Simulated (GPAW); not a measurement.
# A resonance of the O K edge of MgO (Periclase, Fm-3m) against bond length

The cell was scaled uniformly, with the atoms at fixed fractional places, and the O K spectrum of atom 2 (6 Mg at 2.11 Å (octahedral, site symmetry m-3m) at V × 1) was computed each time (GPAW, RPBE, full core hole (charged cell), 16-atom cell with 6.0 Å between holes, 5×5×5 k points, dipole transitions, Gaussian full width 0.9 eV up to 4 eV, rising linearly to 3.5 eV at 25 eV). One of the maxima over 12 eV that can be followed through the series is drawn at random; its energy counts from each run's own zero, the lowest empty level, and is refined by a parabola through three grid points.

| volume | nearest distance R (Å) | maximum (eV) |
| --- | --- | --- |
| V × 0.94 | 2.065 | 13.47 |
| V × 0.97 | 2.087 | ? |
| V × 1 | 2.108 | 13.18 |
| V × 1.03 | 2.129 | 13.04 |
| V × 1.06 | 2.150 | 12.91 |

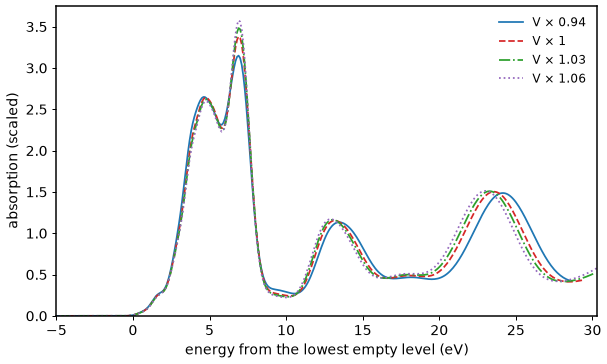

The spectra of the runs whose value is given.

The database entry behind the starting cell differs from later determinations by our own check (about 0.1 % long), so it need not match the best structure at ambient conditions.

**Question.** A scattering resonance should follow E = a + b/R². Fit this to the given rows and predict the maximum at V × 0.97.

With x = 1/R²: 0.23451, 0.22504, 0.22062 and 0.21633 Å⁻², mean 0.22413; the mean of E is 13.150 eV. Σ(x − x̄)(E − Ē) = 0.005607 and Σ(x − x̄)² = 0.0001817, so b = 30.9 eV Å² and a = 13.150 − 30.9 × 0.22413 = 6.24 eV. The line passes the given rows within 0.00 eV. At R = 2.087 Å, x = 0.22959 and E = 13.32 eV. The run gives 13.32 eV: the interpolation misses by -0.00 eV, against a total move of 0.56 eV over the series. The offset a shouldn't be read as the rule's energy origin: the zero itself moves with volume. Over so small a range of R any smooth trend fits this form. The holes are only 6.0 Å apart, so the shape is probably not converged with cell size; no larger cell was run here. The mesh is coarse (0.26 Å⁻¹ between points), so small maxima may be mesh ripples.

Measured cost of this study's runs, whether or not they are used above (GPAW, RPBE, MgO, cutoff 500 eV), all on 4 MPI ranks of Intel Xeon Gold 6455B (Sapphire Rapids), shared host:

| run | atoms | k-mesh | spectrum's k-mesh | empty bands | core hole | wall time |
| --- | --- | --- | --- | --- | --- | --- |
| SCF | 2 | 10×10×10 | – | – | – | 4.8 s |
| core-level spectrum | 16 | 4×4×4 | 5×5×5 | 92 | FCH | 41 s |
| core-level spectrum | 16 | 4×4×4 | 5×5×5 | 87 | FCH | 40 s |
| core-level spectrum | 16 | 4×4×4 | 5×5×5 | 90 | FCH | 36 s |
| core-level spectrum | 16 | 4×4×4 | 5×5×5 | 95 | FCH | 40 s |
| core-level spectrum | 16 | 4×4×4 | 5×5×5 | 97 | FCH | 45 s |

[Hosts, paths, dates, database ids (printed as entryN), source tags and the programs' standing remarks are cut or masked in the printed files.]

[Lists of maxima count a maximum above −3 eV only where it reaches 4 % of the highest in the window and stands out from its surroundings by 2 % of it (1.5 % where it reaches 55 %); shoulders and weaker maxima are passed over, and of the rest the first, up to two pre-edge ones and the few strongest are named.]
